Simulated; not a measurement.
**O_i (4-fold void) in SnO2 (P4_2/mnm), charge −2**

Aim: the structure, spin and electronic states of O_i (4-fold void) in SnO2 (P4_2/mnm) with charge −2. The model is a cell of 72 host atoms with 1 O put in.

Method: plane-wave PAW DFT, r2SCAN; relaxation and single points of a defect supercell at fixed charge in a uniform background.

## (1) Starting point

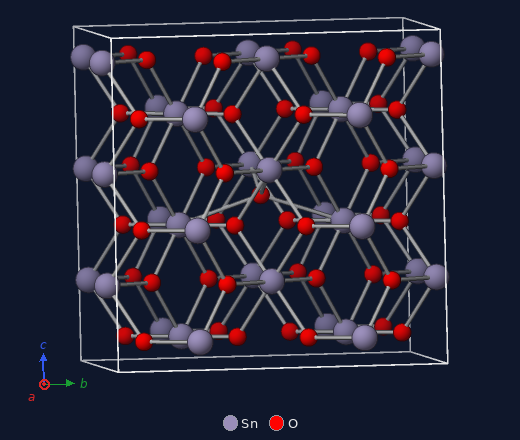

The starting structure, seen slightly off an axis (tin purple, oxygen red). Some periodic images of atoms are drawn too.

The cell holds 73 atoms: 24 Sn and 49 O. Its edges and angles: a = 9.516 Å, b = 9.516 Å, c = 9.602 Å, α = 90.0°, β = 90.0°, γ = 90.0°. It derives from SnO2 (space group P4_2/mnm). Nearest the centre at fractional (0.000, 0.250, 0.750): O73 at 0.00 Å, O17 at 1.90 Å, O15 at 1.90 Å, O54 at 1.90 Å, O52 at 1.90 Å, Sn32 at 2.51 Å, Sn14 at 2.51 Å, Sn49 at 2.51 Å. The cell carries charge −2.

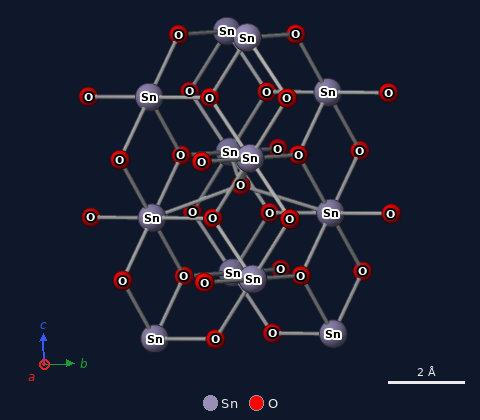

The atoms within 5 Å of the centre.

Screening for the image-charge correction: ε∞ = (4.60, 4.60, 4.91), ε0 = (13.48, 13.48, 10.42), from a response run on this crystal (DFPT, PBEsol) at that run's own cell.

The cell's shortest repeat is 9.5 Å.

## (2) Relaxing the atoms, r2SCAN

Random displacements of about 0.05 Å break the site symmetry at the start, so that the relaxation can reach a distorted minimum if there is one. Forces are taken at one point at (¼, ¼, ¼). The cell holds 2 electrons more than the neutral one, with a uniform background that keeps it neutral on the whole.

The input, qm2.relax/input.yaml:

```yaml
crystal:
  lattice:
    - [9.51550307, 0.0, 0.0]
    - [0.0, 9.51550307, 0.0]
    - [0.0, 0.0, 9.60204439]
  atoms:
    - { symbol: Sn, position: [0.25, 0.25, 0.16666667] }
    - { symbol: Sn, position: [0.0, 0.0, 0.0] }
    - { symbol: O, position: [0.09702862, 0.40297138, 0.16666667] }
    - { symbol: O, position: [0.40297138, 0.09702862, 0.16666667] }
    - { symbol: O, position: [0.15297138, 0.15297138, 0.0] }
    - { symbol: O, position: [0.34702862, 0.34702862, 0.0] }
    - { symbol: Sn, position: [0.25, 0.25, 0.5] }
    - { symbol: Sn, position: [0.0, 0.0, 0.33333333] }
    - { symbol: O, position: [0.09702862, 0.40297138, 0.5] }
    - { symbol: O, position: [0.40297138, 0.09702862, 0.5] }
    - { symbol: O, position: [0.15297138, 0.15297138, 0.33333333] }
    - { symbol: O, position: [0.34702862, 0.34702862, 0.33333333] }
    - { symbol: Sn, position: [0.25, 0.25, 0.83333333] }
    - { symbol: Sn, position: [0.0, 0.0, 0.66666667] }
    - { symbol: O, position: [0.09702862, 0.40297138, 0.83333333] }
    - { symbol: O, position: [0.40297138, 0.09702862, 0.83333333] }
    - { symbol: O, position: [0.15297138, 0.15297138, 0.66666667] }
    - { symbol: O, position: [0.34702862, 0.34702862, 0.66666667] }
    - { symbol: Sn, position: [0.25, 0.75, 0.16666667] }
    - { symbol: Sn, position: [0.0, 0.5, 0.0] }
    - { symbol: O, position: [0.09702862, 0.90297138, 0.16666667] }
    - { symbol: O, position: [0.40297138, 0.59702862, 0.16666667] }
    - { symbol: O, position: [0.15297138, 0.65297138, 0.0] }
    - { symbol: O, position: [0.34702862, 0.84702862, 0.0] }
    - { symbol: Sn, position: [0.25, 0.75, 0.5] }
    - { symbol: Sn, position: [0.0, 0.5, 0.33333333] }
    - { symbol: O, position: [0.09702862, 0.90297138, 0.5] }
    - { symbol: O, position: [0.40297138, 0.59702862, 0.5] }
    - { symbol: O, position: [0.15297138, 0.65297138, 0.33333333] }
    - { symbol: O, position: [0.34702862, 0.84702862, 0.33333333] }
    - { symbol: Sn, position: [0.25, 0.75, 0.83333333] }
    - { symbol: Sn, position: [0.0, 0.5, 0.66666667] }
    - { symbol: O, position: [0.09702862, 0.90297138, 0.83333333] }
    - { symbol: O, position: [0.40297138, 0.59702862, 0.83333333] }
    - { symbol: O, position: [0.15297138, 0.65297138, 0.66666667] }
    - { symbol: O, position: [0.34702862, 0.84702862, 0.66666667] }
    - { symbol: Sn, position: [0.75, 0.25, 0.16666667] }
    - { symbol: Sn, position: [0.5, 0.0, 0.0] }
    - { symbol: O, position: [0.59702862, 0.40297138, 0.16666667] }
    - { symbol: O, position: [0.90297138, 0.09702862, 0.16666667] }
    - { symbol: O, position: [0.65297138, 0.15297138, 0.0] }
    - { symbol: O, position: [0.84702862, 0.34702862, 0.0] }
    - { symbol: Sn, position: [0.75, 0.25, 0.5] }
    - { symbol: Sn, position: [0.5, 0.0, 0.33333333] }
    - { symbol: O, position: [0.59702862, 0.40297138, 0.5] }
    - { symbol: O, position: [0.90297138, 0.09702862, 0.5] }
    - { symbol: O, position: [0.65297138, 0.15297138, 0.33333333] }
    - { symbol: O, position: [0.84702862, 0.34702862, 0.33333333] }
    - { symbol: Sn, position: [0.75, 0.25, 0.83333333] }
    - { symbol: Sn, position: [0.5, 0.0, 0.66666667] }
    - { symbol: O, position: [0.59702862, 0.40297138, 0.83333333] }
    - { symbol: O, position: [0.90297138, 0.09702862, 0.83333333] }
    - { symbol: O, position: [0.65297138, 0.15297138, 0.66666667] }
    - { symbol: O, position: [0.84702862, 0.34702862, 0.66666667] }
    - { symbol: Sn, position: [0.75, 0.75, 0.16666667] }
    - { symbol: Sn, position: [0.5, 0.5, 0.0] }
    - { symbol: O, position: [0.59702862, 0.90297138, 0.16666667] }
    - { symbol: O, position: [0.90297138, 0.59702862, 0.16666667] }
    - { symbol: O, position: [0.65297138, 0.65297138, 0.0] }
    - { symbol: O, position: [0.84702862, 0.84702862, 0.0] }
    - { symbol: Sn, position: [0.75, 0.75, 0.5] }
    - { symbol: Sn, position: [0.5, 0.5, 0.33333333] }
    - { symbol: O, position: [0.59702862, 0.90297138, 0.5] }
    - { symbol: O, position: [0.90297138, 0.59702862, 0.5] }
    - { symbol: O, position: [0.65297138, 0.65297138, 0.33333333] }
    - { symbol: O, position: [0.84702862, 0.84702862, 0.33333333] }
    - { symbol: Sn, position: [0.75, 0.75, 0.83333333] }
    - { symbol: Sn, position: [0.5, 0.5, 0.66666667] }
    - { symbol: O, position: [0.59702862, 0.90297138, 0.83333333] }
    - { symbol: O, position: [0.90297138, 0.59702862, 0.83333333] }
    - { symbol: O, position: [0.65297138, 0.65297138, 0.66666667] }
    - { symbol: O, position: [0.84702862, 0.84702862, 0.66666667] }
    - { symbol: O, position: [0.0, 0.25, 0.75] }
  host:
    repeats: [2, 2, 3]
    atoms:
      - { symbol: Sn, position: [0.5, 0.5, 0.5] }
      - { symbol: Sn, position: [0.0, 0.0, 0.0] }
      - { symbol: O, position: [0.19405723, 0.80594277, 0.5] }
      - { symbol: O, position: [0.80594277, 0.19405723, 0.5] }
      - { symbol: O, position: [0.30594277, 0.30594277, 0.0] }
      - { symbol: O, position: [0.69405723, 0.69405723, 0.0] }
total_charge: -2
basis:
  ecutwfc: 500
  xc_grid: 2
hamiltonian:
  xc: r2scan
  pseudopotentials: { kind: paw, paw: { folder: soft_1 } }
kpoints:
  mp_grid: { grid: [1, 1, 1], shift: [0.25, 0.25, 0.25] }
scf:
  occupations: { method: fixed }
  max_iter: 80
output:
  forces: true
  charged_corrections:
    epsilon: [4.6, 4.6, 4.91]
    static_epsilon: [13.48, 13.48, 10.42]
    defect_position: [0.0, 0.25, 0.75]
relax:
  f_tol: 0.02
  max_steps: 80
  random_displacement: { amplitude: 0.05, seed: 4453 }
checkpoint:
  write: "../qm2.relax.run"
  compress: false
  write_wavefunctions: true
  write_every: 100000
```

Launch:

```
$ dft run input.yaml --threads 4 --pin off --max-ram 15073MiB --backend cpu --events-out ev --progress --plain --runs-dir out
```

Numbers of over 12 decimals in the logs are rounded to 6 here.

Output:

```text
[... repeated set-up lines and file paths are left out, and long positions are rounded to six places ...]
Engine: dft, aarch64-unknown-linux-gnu
Pseudopotentials: kind: paw
Pseudopotential: Sn, paw, valence charge 14, recommended cutoff 500 eV (meta_gga), soft_1/Sn.paw
Pseudopotential: O, paw, valence charge 6, recommended cutoff 500 eV (meta_gga), soft_1/O.paw
Functional definition: r2SCAN
  parameter k0 = 0.174
  parameter k1 = 0.065
  parameter a1 = 4.9479
  exchange = r2scan_x(k0 = k0, k1 = k1, a1 = a1)
  correlation = r2scan_c
Crystal: 73 atoms, lattice volume = 869.415 Å³
Basis set: ecut = 500 eV, 22119 PW (Γ), exchange–correlation on 144×144×144 points (8 copies of the dense FFT grid, shifted against one another)
Bands: 389, of which v1, the nominal top of the filled ones, is band 316 counted from 1 (315 counted from 0)
Symmetry: 1 space group operations
k-points: 1
Non-local potential: Sn, projectors of the file, l = 0: 2, l = 1: 2, l = 2: 2, l = 3: 1
Non-local potential: O, projectors of the file, l = 0: 2, l = 1: 2, l = 2: 1
PAW form: soft (Blöchl's): semilocal exchange-correlation on the pseudo side does not see the compensation charge
PAW frozen core: Sn, regenerated for the run's functional (the file was generated under x = pbe(κ = 0.804, μ = 0.219515), c = pbe(β = 0.066725))
PAW frozen core: O, regenerated for the run's functional (the file was generated under x = pbe(κ = 0.804, μ = 0.219515), c = pbe(β = 0.066725))
PAW one-centre angular grid: Sn, 590 points (default); XC on 160 Gauss nodes
PAW one-centre angular grid: O, 302 points (default); XC on 160 Gauss nodes
Initial density: superposition of atomic densities (chi_scale 0.1, normalization cell, long waves kept (reshape's long-wave potential 0.27 eV rms))
Initial wavefunctions: pseudopotential atomic-orbital guess
Functional: x = r2scan, c = r2scan; τ floored in thin density (d = 2e-4 eV/Å³)
SCF iter   1: F=—  HF=-172765.724532 eV  |F-HF|=—  |Δ(HF+E_count)|=         —  Δρ=8.71e-2  dr2=6.93e1  dr2_τ=6.81e0  ethr=3.10e-3  ⟨swp⟩=4.0  Hψ=1255  notcnv=0  defer=70
preconditioner: auto → Resta (q_TF=auto, 2.587 Å⁻¹)  ε∞=3.3  [insulator: Δε(μ)=0.144 eV  Ē_g=20.975 eV  n_scr=250 (ndim 8)  ℏωp=31.7 eV  f_vac=0.000  ε∞_Penn≈3.3]
SCF iter   2: F=—  HF=-172769.577685 eV  |F-HF|=—  |Δ(HF+E_count)|=    3.85e0  Δρ=7.42e-2  dr2=5.28e1  dr2_τ=4.45e0  ethr=3.10e-3  ⟨swp⟩=3.0  Hψ=749  notcnv=0  defer=69
SCF iter   3: F=—  HF=-172763.183389 eV  |F-HF|=—  |Δ(HF+E_count)|=    6.39e0  Δρ=3.66e-2  dr2=8.98e0  dr2_τ=1.05e0  ethr=3.10e-3  ⟨swp⟩=4.0  Hψ=581  notcnv=0  defer=69
SCF iter   4: F=—  HF=-172763.420249 eV  |F-HF|=—  |Δ(HF+E_count)|=   2.37e-1  Δρ=2.04e-2  dr2=2.44e0  dr2_τ=1.10e-1  ethr=1.42e-3  ⟨swp⟩=2.0  Hψ=573  notcnv=0  defer=70
SCF iter   5: F=—  HF=-172763.831446 eV  |F-HF|=—  |Δ(HF+E_count)|=   4.11e-1  Δρ=2.71e-2  dr2=3.68e0  dr2_τ=2.84e-1  ethr=3.85e-4  ⟨swp⟩=3.0  Hψ=574  notcnv=0  defer=70
SCF iter   6: F=—  HF=-172763.474083 eV  |F-HF|=—  |Δ(HF+E_count)|=   3.57e-1  Δρ=1.41e-2  dr2=8.68e-1  dr2_τ=3.82e-2  ethr=3.85e-4  ⟨swp⟩=2.0  Hψ=471  notcnv=0  defer=70
SCF iter   7: F=—  HF=-172763.451508 eV  |F-HF|=—  |Δ(HF+E_count)|=   2.26e-2  Δρ=8.88e-3  dr2=3.42e-1  dr2_τ=2.10e-2  ethr=1.37e-4  ⟨swp⟩=2.0  Hψ=470  notcnv=0  defer=71
SCF iter   8: F=—  HF=-172763.445754 eV  |F-HF|=—  |Δ(HF+E_count)|=   5.75e-3  Δρ=2.34e-3  dr2=2.35e-2  dr2_τ=2.98e-3  ethr=5.42e-5  ⟨swp⟩=2.0  Hψ=321  notcnv=0  defer=71
SCF iter   9: F=—  HF=-172763.446461 eV  |F-HF|=—  |Δ(HF+E_count)|=   7.06e-4  Δρ=2.99e-3  dr2=3.47e-2  dr2_τ=1.71e-3  ethr=3.72e-6  ⟨swp⟩=2.0  Hψ=469  notcnv=0  defer=70
SCF iter  10: F=—  HF=-172763.446394 eV  |F-HF|=—  |Δ(HF+E_count)|=   6.60e-5  Δρ=2.76e-3  dr2=3.22e-2  dr2_τ=1.04e-3  ethr=3.72e-6  ⟨swp⟩=2.0  Hψ=424  notcnv=0  defer=69
SCF iter  11: F=—  HF=-172763.445550 eV  |F-HF|=—  |Δ(HF+E_count)|=   8.44e-4  Δρ=1.14e-3  dr2=5.23e-3  dr2_τ=1.57e-4  ethr=3.72e-6  ⟨swp⟩=2.0  Hψ=322  notcnv=0  defer=69
SCF iter  12: F=—  HF=-172763.446467 eV  |F-HF|=—  |Δ(HF+E_count)|=   9.17e-4  Δρ=1.41e-4  dr2=7.22e-5  dr2_τ=3.79e-6  ethr=8.28e-7  ⟨swp⟩=2.0  Hψ=469  notcnv=0  defer=69
SCF iter  13: F=—  HF=-172763.446464 eV  |F-HF|=—  |Δ(HF+E_count)|=   2.72e-6  Δρ=9.08e-5  dr2=5.28e-5  dr2_τ=3.20e-6  ethr=1.14e-8  ⟨swp⟩=2.0  Hψ=471  notcnv=0  defer=69
SCF iter  14: F=-172763.446458 eV  HF=-172763.446461 eV  |F-HF|=3.57e-6  |Δ(HF+E_count)|=   2.97e-6  Δρ=3.73e-5  dr2=6.25e-6  dr2_τ=3.69e-7  ethr=1.58e-9  ⟨swp⟩=2.0  Hψ=1167  notcnv=0
SCF 1 converged in 14 iterations: F = -172763.446458 eV  dr2 = 6.25e-6
  greatest PAW one-centre occupation: 0.996 electrons in one spin orbital (limit 2), on the Sn atom at site 43 (counted from 0), in its partial waves of l = 2
relax step   1: F+E_penalty+E_count = -172763.44645782 eV  Δ(F+E_penalty+E_count) = +0.000e0 eV  max|allowed force component| = 4.417e0 eV/Å  Δτ_max = 0.0000 Å  (14 SCF iters, dr2 threshold 1.00e-5 eV, accepted)
[...]
relax step   2: F+E_penalty+E_count = -172767.80080611 eV  Δ(F+E_penalty+E_count) = -4.354e0 eV  max|allowed force component| = 2.570e0 eV/Å  Δτ_max = 0.1974 Å  (11 SCF iters, dr2 threshold 1.00e-4 eV, accepted)
[...]
relax step   8: F+E_penalty+E_count = -172771.97383352 eV  Δ(F+E_penalty+E_count) = -1.039e-3 eV  max|allowed force component| = 5.602e-2 eV/Å  Δτ_max = 0.0073 Å  (6 SCF iters, dr2 threshold 4.54e-7 eV, accepted)
relax step   9: F+E_penalty+E_count = -172771.98547978 eV  Δ(F+E_penalty+E_count) = -1.165e-2 eV  max|allowed force component| = 5.201e-2 eV/Å  Δτ_max = 0.1494 Å  (8 SCF iters, dr2 threshold 1.36e-6 eV, accepted)
relax step  10: F+E_penalty+E_count = -172771.98687126 eV  Δ(F+E_penalty+E_count) = -1.391e-3 eV  max|allowed force component| = 2.868e-2 eV/Å  Δτ_max = 0.0082 Å  (6 SCF iters, dr2 threshold 1.17e-6 eV, accepted)
relax step  11: F+E_penalty+E_count = -172771.98766622 eV  Δ(F+E_penalty+E_count) = -7.950e-4 eV  max|allowed force component| = 7.192e-3 eV/Å  Δτ_max = 0.0201 Å  (7 SCF iters, accepted)
relax step  12: F+E_penalty+E_count = -172771.88644512 eV  Δ(F+E_penalty+E_count) = +1.012e-1 eV  max|allowed force component| = 8.097e-1 eV/Å  Δτ_max = 0.1970 Å  (9 SCF iters, rejected (line search))
[...]
relax step  13: F+E_penalty+E_count = -172771.98768755 eV  Δ(F+E_penalty+E_count) = -2.132e-5 eV  max|allowed force component| = 3.837e-3 eV/Å  Δτ_max = 0.0016 Å  (10 SCF iters, accepted)
NSCF: frozen V_eff on 1 k-points
the band table was solved once a step of the walk had ended and its energy, with any forces and stress, was formed, with the checks that follow a solve (1637 applications of the Hamiltonian). They found nothing against the state; [...]
iter 1 solved again at ethr=1.36e-12 eV; its pass at ethr=3.10e-3 eV (dr2=8.57e-9 eV) is discarded
SCF iter   1: F=—  HF=-172771.987688 eV  |F-HF|=—  |Δ(HF+E_count)|=         —  Δρ=1.23e-6  dr2=8.82e-9  dr2_τ=9.78e-10  ethr=1.36e-12  ⟨swp⟩=2.0  Hψ=1392  notcnv=0
SCF iter   2: F=-172771.987688 eV  HF=-172771.987688 eV  |F-HF|=1.08e-9  |Δ(HF+E_count)|=   1.95e-9  Δρ=6.45e-7  dr2=2.24e-9  dr2_τ=2.55e-10  ethr=1.36e-12  ⟨swp⟩=3.0  Hψ=857  notcnv=0
SCF 14 converged in 2 iterations: F = -172771.987688 eV  dr2 = 2.24e-9
NSCF: frozen V_eff on 1 k-points
the band table was solved once a step of the walk had ended and its energy, with any forces and stress, was formed, with the checks that follow a solve (1212 applications of the Hamiltonian). They found nothing against the state; [...]
SCF converged after 2 iterations
Free energy (F): -172771.987688 eV
Harris-Foulkes:  -172771.987688 eV  (|F-HF|=1.08e-9)
Internal energy: -172771.987688 eV  (E = F + TS)
E sigma→0 (E₀):  -172771.987688 eV
Fermi energy:    10.044060 eV
--- Per-component energies (eV) ---
  E_band       = -1830.020072
  E_kinetic    = 12456.722067
  E_local      = -38068.483035  (includes V_loc(G=0)·N_el)
  E_nonlocal   = 6031.640674
  E_hartree    = 17372.561102
  E_xc         = -6246.319982
  E_vxc        = -7041.655727  (∫ρ·V_xc dr)
  E_paw        = -113687.781936  (= ΣΔE_a)
  E_vpaw       = -10394.449336  (= ΣTr[D̂ρ^β])
  E_aug_tail   = 0.015350  (compensation charges beyond the density's cutoff)
  E_vtau       = 441.067773  (kinetic-family band-sum trace: ∫τ·v_τ [+ j·A + Jᵃ·Aᵃ] dr)
  E_ewald      = -50646.424520
  E_core_change = 16.082594  (= ΣΔE_core)
  E_smearing   = -0.000000  (= −TS)
  E_closure    = 0.000000  (closes the sum)
  E_deformation_potential = -35.543703  (in the stress; not in F)
  Σ components = -172771.987688   (vs F -172771.987688, Δ=0.00e0)
--- Forces (eV/Å), atoms counted from 1 ---
  atom   1  Sn     0.00084398     0.00101022     0.00083917
  atom   2  Sn     0.00021585    -0.00071267     0.00109143
  [... 10 atoms left out ...]
  atom  13  Sn     0.00227026    -0.00051326    -0.00067107
  atom  14  Sn    -0.00014104    -0.00013627    -0.00047571
  atom  15  O      0.00134876    -0.00032844     0.00126029
  [... 1 atom left out ...]
  atom  17  O      0.00111173     0.00075137    -0.00008339
  [... 14 atoms left out ...]
  atom  32  Sn    -0.00099626    -0.00355183    -0.00088556
  [... 9 atoms left out ...]
  atom  42  O     -0.00094850    -0.00045809     0.00124370
  [... 6 atoms left out ...]
  atom  49  Sn     0.00210653     0.00158000    -0.00331751
  [... 2 atoms left out ...]
  atom  52  O     -0.00038637    -0.00153373    -0.00016468
  [... 1 atom left out ...]
  atom  54  O      0.00077668     0.00067242    -0.00112727
  [... 18 atoms left out ...]
  atom  73  O     -0.00382671     0.00109600     0.00208174
  max |Σ_I F_I| component: 1.77e-3 eV/Å
--- Charged-cell corrections in eV (Makov–Payne, q = -2.000 e, ε = [13.480, 13.480, 10.420]) ---
  F (periodic)     = -172771.987688  (uncorrected; the corrections below are reported, never added to it)
  E_corr1          = +0.687518  (monopole, q²α_M/2ε̄L, of the cell on which ε is isotropic)
  F Makov-Payne    = -172771.300170  (F + E_corr1; no measured alignment; for a localised charge, not one spread in a band: unchecked)
  no potential alignment in this run, which stands beside a crystal: run the host's input off dft write-host-input, and read the two finished runs by dft place-levels (neither reads a slab, a wire or a sheet, whose cell leaves a vacuum)
--- Band table (eV) ---
  k-point 0: bands = ["-12.6832", "-12.6541", "-12.5978", "-12.5882", [... 381 left out ...] "20.9364", "20.9947", "21.0484", "21.1298"]
--- Relaxed structure (13 steps of the walk, 12 accepted, 0 SCFs on fresh bases) ---
  F+E_penalty+E_count = -172771.98768755 eV   max|allowed force component| = 3.837e-3 eV/Å
  atoms:
    - { symbol: Sn, position: [0.249143, 0.246016, 0.164188] }
    - { symbol: Sn, position: [-0.001019, -0.007500, 0.003781] }
    [... 10 atoms left out ...]
    - { symbol: Sn, position: [0.246997, 0.249932, 0.830101] }
    - { symbol: Sn, position: [-0.005529, 0.025807, 0.676276] }
    - { symbol: O, position: [0.126816, 0.429256, 0.843527] }
    [... 1 atom left out ...]
    - { symbol: O, position: [0.186896, 0.130092, 0.660022] }
    [... 14 atoms left out ...]
    - { symbol: Sn, position: [-0.005514, 0.473575, 0.671595] }
    [... 9 atoms left out ...]
    - { symbol: O, position: [0.853299, 0.347334, 0.000429] }
    [... 6 atoms left out ...]
    - { symbol: Sn, position: [0.768907, 0.251077, 0.824524] }
    [... 2 atoms left out ...]
    - { symbol: O, position: [0.865877, 0.051589, 0.852995] }
    [... 1 atom left out ...]
    - { symbol: O, position: [0.791633, 0.396559, 0.645189] }
    [... 18 atoms left out ...]
    - { symbol: O, position: [-0.029833, 0.248522, 0.737664] }
```

Run time: 6.6 min. Hardware: 4 threads of Arm Neoverse V2, shared host; peak memory 2.8 GiB.

The steps of the relaxation:

| step | energy less that of the first step (eV) | largest force component (eV/Å) |
| --- | --- | --- |
| 1 | 0.0000 | 4.4173 |
| 2 | -4.3543 | 2.5701 |
| 3 | -6.7900 | 2.0319 |
| 4 | -8.2438 | 1.0101 |
| 5 | -8.4802 | 0.3584 |
| 6 | -8.5227 | 0.0310 |
| 7 | -8.5263 | 0.0852 |
| 8 | -8.5274 | 0.0560 |
| 9 | -8.5390 | 0.0520 |
| 10 | -8.5404 | 0.0287 |
| 11 | -8.5412 | 0.0072 |
| 12 | -8.4400 | 0.8097 |
| 13 | -8.5412 | 0.0038 |

Relaxation step 12 was tried and not accepted.

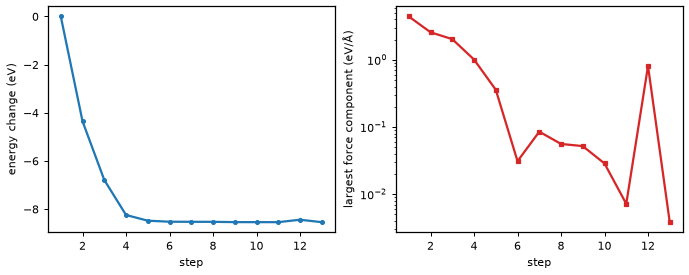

Energy and largest force along the relaxation.

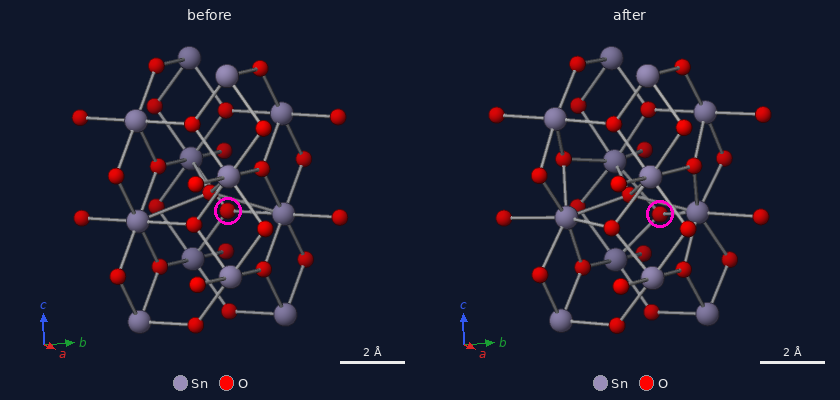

Before and after: the atoms that start within 5 Å of the centre. O54, which moves most, is ringed if it is among them.

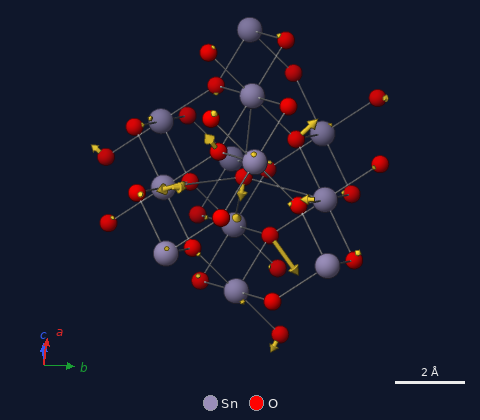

Displacements in the relaxation from the typed sites near the centre, exaggerated, the mean shift taken out; the longest in the cell stands for 0.74 Å.

The atoms that moved most (Å, from the sites as typed, ahead of the random displacement, the mean shift of all atoms taken out):

| atom | dx | dy | dz | length |
| --- | --- | --- | --- | --- |
| O54 | -0.531 | 0.476 | -0.204 | 0.742 |
| O52 | -0.357 | -0.428 | 0.191 | 0.589 |
| O15 | 0.279 | 0.255 | 0.100 | 0.391 |
| O17 | 0.318 | -0.213 | -0.061 | 0.388 |
| O73 | -0.288 | -0.009 | -0.116 | 0.311 |
| Sn14 | -0.057 | 0.250 | 0.095 | 0.274 |
| Sn32 | -0.057 | -0.247 | 0.050 | 0.258 |
| O45 | -0.196 | -0.086 | -0.090 | 0.233 |

The largest force component ends at 0.0038 eV/Å, within the tolerance of 0.02 eV/Å. The energy fell by 8.54 eV, counted from the randomly displaced start.

Neighbours of O73 at the end:

| atom | distance (Å) |
| --- | --- |
| Sn49 | 2.089 |
| Sn14 | 2.212 |
| Sn32 | 2.245 |
| O54 | 2.379 |
| O52 | 2.392 |
| O17 | 2.466 |
| O15 | 2.493 |
| Sn13 | 2.780 |
| O46 | 2.783 |

(Continued in part 2 of 2.)

[Logs are printed without paths, hosts, clocks, repeated set-up lines and the standing remarks that a program may print on its own settings, such as how far it seeks lower states.]

[Hosts, paths, dates, database ids (printed as entryN), source tags and the programs' standing remarks are cut or masked in the printed files.]

[A defect's name tells the site on which it was built; relaxed atoms can leave that site.]

[For some hosts the program warned that the k-mesh of the response run may be too coarse for force constants and the static dielectric constant; such warnings are not shown here.]
